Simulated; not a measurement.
## Geometry relaxation of NH₃

System: NH₃.
Method: RKS PBE0-D4/def2-TZVP.

Figures and captions count atoms from 1; the log counts them from 0 in places.

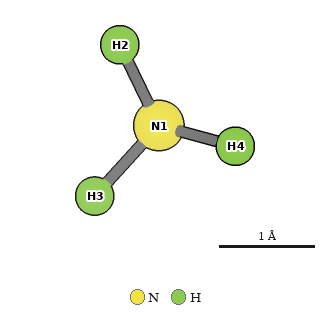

Figure 1. The structure as given in the input (ball-and-stick view, seen at a tilt; atoms are numbered from 1 in the order of the input).

Input file
```yaml
crystal:
  periodic: [false, false, false]
  atoms:
    - {symbol: N, position_ang: [1.758177, -0.585677, 0.193256]}
    - {symbol: H, position_ang: [2.448728, 0.102595, -0.080636]}
    - {symbol: H, position_ang: [1.943701, -0.831533, 1.158024]}
    - {symbol: H, position_ang: [1.920377, -1.414499, -0.365652]}
basis:
  gaussian: {orbitals: def2-TZVP}
hamiltonian: {xc: pbe0, dispersion: d4}
relax: {f_tol: 0.005, max_steps: 200}
```

Run as:
```bash
dft run in.yaml --threads 4 --pin off --events-out ev --progress --plain --max-ram 9574MiB
```

Log
```
Functional definition: PBE0
  name "PBE0"
  cite "Adamo & Barone, J. Chem. Phys. 110, 6158 (1999) doi:10.1063/1.478522"
  cite "Perdew, Burke & Ernzerhof, Phys. Rev. Lett. 77, 3865 (1996) doi:10.1103/PhysRevLett.77.3865"
  parent pbe
  parameter a = 0.25
  parameter kappa = 0.804
  parameter beta = 0.06672455060314922
  exchange = (1 - a)*pbe_x(kappa = kappa, mu = beta*pi^2/3) + a*exact_x
  correlation = pbe_c(beta = beta)
287 factors; their error is unknown
mean field evaluation 1: about -1532.4594 eV, gradient 5.4e1 eV
mean field evaluation 2: about -1528.0154 eV, gradient 6.8e1 eV
mean field evaluation 4: about -1537.8009 eV, gradient 1.4e-1 eV
mean field evaluation 8: about -1537.7991 eV, gradient 2.2e-1 eV
mean field -1537.79921136 eV, -56.5130786598 hartree, gradient 1.3e-5 eV, S^2 0.000000; 0 other end points of the search recorded, 0 dependent functions left out
the calculation of the forces begins
reference -1537.79922766 eV, -56.5130792589 hartree; 5, 5 occupied and 44, 44 virtual orbitals, 287 factors
relax step   1: F+E_penalty+E_count = -1537.80832382 eV  Δ(F+E_penalty+E_count) = +0.000e0 eV  max|allowed force component| = 2.459e-2 eV/Å  Δτ_max = 0.0000 Å  (21 SCF iters, accepted)
these checks for a lower state are left out or cut short: starts, cluster_reference, orbital_swaps, neighbouring_geometries, increment
287 factors; their error is unknown
mean field evaluation 16: about -1537.8010 eV, gradient 6.4e-5 eV
mean field -1537.79928731 eV, -56.5130814509 hartree, gradient 8.6e-6 eV, S^2 0.000000; 0 other end points of the search recorded, 0 dependent functions left out
the calculation of the forces begins
reference -1537.79930360 eV, -56.5130820496 hartree; 5, 5 occupied and 44, 44 virtual orbitals, 287 factors
relax step   2: F+E_penalty+E_count = -1537.80839960 eV  Δ(F+E_penalty+E_count) = -7.579e-5 eV  max|allowed force component| = 2.102e-2 eV/Å  Δτ_max = 0.0012 Å  (26 SCF iters, accepted)
these checks for a lower state are left out or cut short: starts, cluster_reference, orbital_swaps, neighbouring_geometries, increment
287 factors; their error is unknown
mean field -1537.79930588 eV, -56.5130821333 hartree, gradient 8.6e-6 eV, S^2 0.000000; 0 other end points of the search recorded, 0 dependent functions left out
the calculation of the forces begins
reference -1537.79932216 eV, -56.5130827314 hartree; 5, 5 occupied and 44, 44 virtual orbitals, 287 factors
relax step   3: F+E_penalty+E_count = -1537.80842347 eV  Δ(F+E_penalty+E_count) = -2.386e-5 eV  max|allowed force component| = 1.165e-2 eV/Å  Δτ_max = 0.0022 Å  (25 SCF iters, accepted)
these checks for a lower state are left out or cut short: starts, cluster_reference, orbital_swaps, neighbouring_geometries, increment
287 factors; their error is unknown
mean field evaluation 32: about -1537.7993 eV, gradient 4.9e-5 eV
mean field -1537.79931148 eV, -56.5130823390 hartree, gradient 8.6e-6 eV, S^2 0.000000; 0 other end points of the search recorded, 0 dependent functions left out
the calculation of the forces begins
reference -1537.79932776 eV, -56.5130829373 hartree; 5, 5 occupied and 44, 44 virtual orbitals, 287 factors
relax step   4: F+E_penalty+E_count = -1537.80842727 eV  Δ(F+E_penalty+E_count) = -3.801e-6 eV  max|allowed force component| = 2.222e-4 eV/Å  Δτ_max = 0.0005 Å  (25 SCF iters, accepted)
```

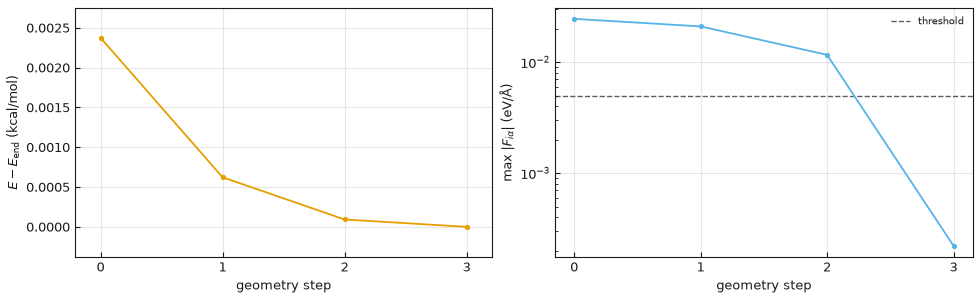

Figure 2. Progress of the relaxation, step by step (the first geometry is step 0 here and step 1 in the log). No atom moves by more than 0.005 Å after the best rigid fit. Over 3 geometry steps the energy falls by next to nothing (0.0 kcal/mol). Largest force component: 0.025 eV/Å at the start, 0.00022 eV/Å at the end.

```
287 factors; their error is unknown
mean field -1537.79931148 eV, -56.5130823390 hartree, gradient 8.6e-6 eV, S^2 0.000000; 1 other end points of the search recorded, 0 dependent functions left out
the calculation of the forces begins
reference -1537.79932776 eV, -56.5130829373 hartree; 5, 5 occupied and 44, 44 virtual orbitals, 287 factors
Total energy: -1537.80844355 eV, -56.5134179363 hartree
Atom 0 at     1.755478    -0.584678     0.192920 Å, force     0.000153    -0.000086     0.000037 eV/Å
Atom 1 at     2.449008     0.100787    -0.079954 Å, force    -0.000117    -0.000150     0.000053 eV/Å
Atom 2 at     1.944887    -0.831659     1.156472 Å, force    -0.000023     0.000048    -0.000222 eV/Å
Atom 3 at     1.921609    -1.413564    -0.364446 Å, force    -0.000013     0.000189     0.000132 eV/Å
Dipole moment:     0.328160    -0.122121     0.041702 e Å
```

Trajectory as extended XYZ (Å, eV, eV/Å), 4 frames, from step=1 to step=4
```
4
Properties=species:S:1:pos:R:3:forces:R:3 step=1 energy=-1537.80832
N     1.7582   -0.5857    0.1933   -0.0185   0.0061  -0.0018
H     2.4487    0.1026   -0.0806   -0.0029  -0.0241   0.0092
H     1.9437   -0.8315    1.1580    0.0103   0.0010  -0.0246
H     1.9204   -1.4145   -0.3657    0.0111   0.0170   0.0172
4
Properties=species:S:1:pos:R:3:forces:R:3 step=2 energy=-1537.80840
N     1.7571   -0.5853    0.1931   -0.0210   0.0076  -0.0025
H     2.4487    0.1016   -0.0802    0.0063  -0.0043   0.0015
H     1.9442   -0.8315    1.1571    0.0073  -0.0023  -0.0012
H     1.9209   -1.4139   -0.3649    0.0074  -0.0010   0.0022
4
Properties=species:S:1:pos:R:3:forces:R:3 step=3 energy=-1537.80842
N     1.7550   -0.5845    0.1929    0.0117  -0.0043   0.0014
H     2.4491    0.1007   -0.0799   -0.0063  -0.0044   0.0018
H     1.9450   -0.8317    1.1565   -0.0027   0.0023  -0.0071
H     1.9218   -1.4136   -0.3644   -0.0026   0.0064   0.0038
4
Properties=species:S:1:pos:R:3:forces:R:3 step=4 energy=-1537.80843
N     1.7555   -0.5847    0.1929    0.0002  -0.0001   0.0000
H     2.4490    0.1008   -0.0800   -0.0001  -0.0001   0.0001
H     1.9449   -0.8317    1.1565    0.0000   0.0000  -0.0002
H     1.9216   -1.4136   -0.3644    0.0000   0.0002   0.0001
```

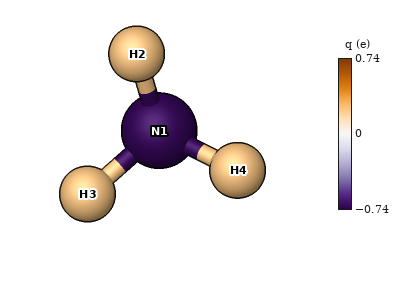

Figure 3. Mulliken charges, as the colour of each atom (ball-and-stick view, seen at a tilt; atoms are numbered from 1 in the order of the input; Mulliken charges depend strongly on the basis). By element: N −0.70 and H +0.23 e.

Summary

| quantity | value |
| --- | --- |
| outcome | converged |
| total energy | −1537.8084 eV |
| mean-field energy | −1537.7993 eV |
| dispersion energy | −0.0091 eV |
| SCF solution under orbital rotations | stable |
| largest force (length of the vector) at the end | under 0.001 eV/Å |
| dipole moment | 1.69 D |
| hardware | 4 threads of Arm Neoverse V1, 23 GiB of memory available, shared host |
| wall time | 0.8 s (CPU time 2.3 s) |
| peak memory | 0.54 GiB |
